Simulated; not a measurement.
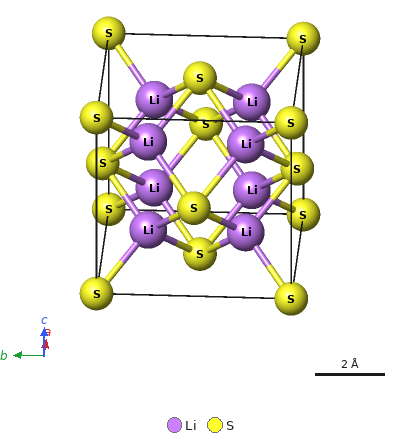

**Figure 1.** The input geometry (ball-and-stick view of the cell 4 times as large as that of the calculation, set on its symmetry axes, seen at an oblique angle). An atom can appear more than once, as a periodic image. Near neighbours in the periodic cell (some may lie outside the picture): Li has 4 S at 2.47 Å; S has 8 Li at 2.47 Å.

**Single-point calculation, with input and output: Li2S**

Li2S (3 atoms in the cell), computed with DFT, revPBE, plane waves, PAW, no spin polarisation.

The structure derives from an entry of the Crystallography Open Database.

The input:
```yaml
crystal:
  lattice:
    - [0.0, 2.8540007422, 2.8540007422]
    - [2.8540007422, 0.0, 2.8540007422]
    - [2.8540007422, 2.8540007422, 0.0]
  atoms:
    - { symbol: Li, position: [0.25, 0.25, 0.25] }
    - { symbol: Li, position: [0.75, 0.75, 0.75] }
    - { symbol: S, position: [0.0, 0.0, 0.0] }
basis:
  ecutwfc: 420
  ecutrho_ratio: 4
kpoints:
  mp_grid: { grid: [10, 10, 10] }
hamiltonian:
  xc: revpbe
scf:
  occupations: { method: gaussian, width: 0.05 }
  convergence: { dr2_threshold: 1.0e-11 }
  lower_state_search: light
output:
  forces: true
  stress: true
```

Launched with:
```bash
dft run input.yaml --threads 4 --pin off --max-ram 9216MiB --backend cpu --events-out ev --progress --plain --runs-dir out
```

The program's output:
```
Engine: dft, aarch64-unknown-linux-gnu
Pseudopotentials: kind: paw
Pseudopotential: Li, paw, valence charge 3, recommended cutoff 420 eV (normal), Li.paw
Pseudopotential: S, paw, valence charge 6, recommended cutoff 420 eV (normal), S.paw
Functional definition: revPBE
  parameter kappa = 1.245
  parameter beta = 0.06672455060314922
  exchange = pbe_x(kappa = kappa, mu = beta*pi^2/3)
  correlation = pbe_c(beta = beta)
Crystal: 3 atoms, lattice volume = 46.494 Å³
Basis set: ecut = 420 eV, 893 PW (Γ), exchange–correlation on 54×54×54 points (8 copies of the dense FFT grid, shifted against one another)
Bands: 10, of which v1, the nominal top of the filled ones, is band 6 counted from 1 (5 counted from 0)
Symmetry: 48 space group operations
Space group: Fm-3m (ITA 225), of the structure as read, at distance tolerance 3.6e-5 Å
k-points: 47 of 1000
Non-local potential: Li, projectors of the file, l = 0: 3, l = 1: 2, l = 2: 1
Non-local potential: S, projectors of the file, l = 0: 2, l = 1: 2, l = 2: 2
PAW form: soft (Blöchl's): semilocal exchange-correlation on the pseudo side does not see the compensation charge
PAW frozen core: S, regenerated for the run's functional, and the local potential with it (the file was generated under x = pbe(κ = 0.804, μ = 0.2195149727645171), c = pbe(β = 0.06672455060314922))
PAW one-centre angular grid: Li, 110 points (default); XC on 64 Gauss nodes
PAW one-centre angular grid: S, 110 points (default); XC on 64 Gauss nodes
Initial density: superposition of atomic densities (neutral atoms: chi_scale 0, normalization atom), corrected by the library's trained network
Initial wavefunctions: pseudopotential atomic-orbital guess
Functional: x = revpbe(κ = 1.245, μ = 0.2195149727645171), c = pbe(β = 0.06672455060314922)
SCF iter   1: F=—  HF=-1319.068498 eV  |F-HF|=—  |Δ(HF+E_count)|=         —  Δρ=2.04e-3  dr2=2.20e-3  ethr=1.77e-3  ⟨swp⟩=5.1  Hψ=2931  notcnv=0
preconditioner: auto → none  [insulator: Δε(μ)=3.532 eV  Ē_g=10.989 eV  σ=0.050 eV  W_gap=1.00  n_scr=8 (ndim 8)  ℏωp=15.4 eV  f_vac=0.002  D(μ)=0.00/eV (n_scr^D=0)  ε∞_Penn≈3.0]
SCF iter   2: F=—  HF=-1319.067734 eV  |F-HF|=—  |Δ(HF+E_count)|=   7.64e-4  Δρ=1.01e-3  dr2=2.68e-4  ethr=1.84e-5  ⟨swp⟩=2.7  Hψ=1114  notcnv=0
SCF iter   3: F=—  HF=-1319.067687 eV  |F-HF|=—  |Δ(HF+E_count)|=   4.67e-5  Δρ=3.79e-4  dr2=4.86e-5  ethr=2.23e-6  ⟨swp⟩=2.7  Hψ=714  notcnv=0
SCF iter   4: F=—  HF=-1319.067506 eV  |F-HF|=—  |Δ(HF+E_count)|=   1.82e-4  Δρ=4.66e-5  dr2=1.96e-6  ethr=4.05e-7  ⟨swp⟩=2.7  Hψ=735  notcnv=0
SCF iter   5: F=—  HF=-1319.067507 eV  |F-HF|=—  |Δ(HF+E_count)|=   1.08e-6  Δρ=1.09e-5  dr2=7.09e-8  ethr=1.63e-8  ⟨swp⟩=2.0  Hψ=658  notcnv=0
SCF iter   6: F=—  HF=-1319.067507 eV  |F-HF|=—  |Δ(HF+E_count)|=   2.06e-7  Δρ=1.69e-6  dr2=1.68e-9  ethr=5.91e-10  ⟨swp⟩=2.0  Hψ=609  notcnv=0
SCF iter   7: F=-1319.067507 eV  HF=-1319.067507 eV  |F-HF|=3.64e-12  |Δ(HF+E_count)|=  1.66e-11  Δρ=5.66e-8  dr2=9.75e-13  ethr=1.00e-12  ⟨swp⟩=4.4  Hψ=2133  notcnv=0
SCF 1 converged in 7 iterations: F = -1319.067507 eV  dr2 = 9.75e-13
  greatest PAW one-centre occupation: 0.999 electrons in one spin orbital (limit 2), on the Li atom at site 1 (counted from 0), in its partial waves of l = 0
```

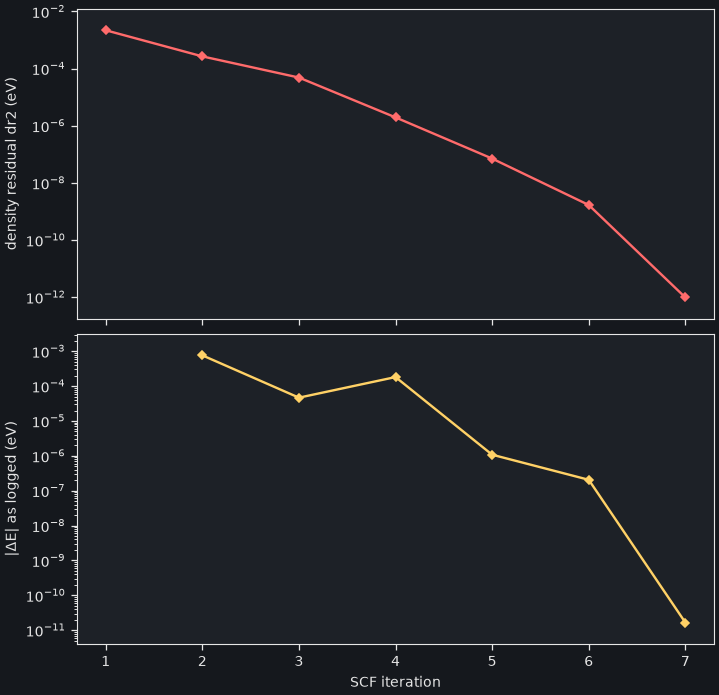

**Figure 2.** Convergence of the self-consistent field: density residual dr2 and size of the energy change against the SCF iteration. The residual falls at every step.

```
SCF converged after 7 iterations
Free energy (F): -1319.067507 eV
Harris-Foulkes:  -1319.067507 eV  (|F-HF|=3.64e-12)
Internal energy: -1319.067507 eV  (E = F + TS)
E sigma→0 (E₀):  -1319.067507 eV
Fermi energy:    4.142311 eV
--- Per-component energies (eV) ---
  E_band       = -177.770961
  E_kinetic    = 152.677548
  E_local      = -369.922540  (includes V_loc(G=0)·N_el)
  E_nonlocal   = -38.487887
  E_hartree    = 112.735960
  E_xc         = -120.517608
  E_vxc        = -117.233382  (∫ρ·V_xc dr)
  E_paw        = -645.664064  (= ΣΔE_a)
  E_vpaw       = -30.276662  (= ΣTr[D̂ρ^β])
  E_aug_tail   = 0.000049  (compensation charges beyond the density's cutoff)
  E_ewald      = -409.861450
  E_core_change = -0.027514  (= ΣΔE_core)
  E_smearing   = -0.000000  (= −TS)
  E_closure    = 0.000000  (closes the sum)
  Σ components = -1319.067507   (vs F -1319.067507, Δ=0.00e0)
--- Forces (eV/Å), atoms counted from 1 ---
  atom   1  Li     0.00000000    -0.00000000    -0.00000000
  atom   2  Li     0.00000000    -0.00000000     0.00000000
  atom   3  S     -0.00000000     0.00000000    -0.00000000
  max |Σ_I F_I| component: 2.78e-17 eV/Å
--- Stress (GPa, compression-positive) ---
        1.417640       0.000000      -0.000000
       -0.000000       1.417640       0.000000
       -0.000000       0.000000       1.417640
  P = ⅓ Tr σ = 1.4176 GPa (14.176 kbar)
```

Key numbers:

| quantity | value |
| --- | --- |
| outcome | converged |
| space group (tolerance 0.01 Å) | Fm-3m (225) |
| electrons treated | 12 |
| free energy | −1319.0675 eV |
| Fermi energy | 4.142 eV |
| pressure | 1.42 GPa |
| largest force (length of the vector) | under 0.001 eV/Å |
| hardware | 4 threads of Arm Neoverse V1, 24 GiB of memory available, shared host |
| wall time | 0.81 s (CPU time 1.8 s) |
| peak memory | 0.31 GiB |

Remarks:

Settings chosen away from the usual ones: scf.convergence.dr2_threshold = 1e-11, hamiltonian.xc = "revpbe", scf.lower_state_search = "light".
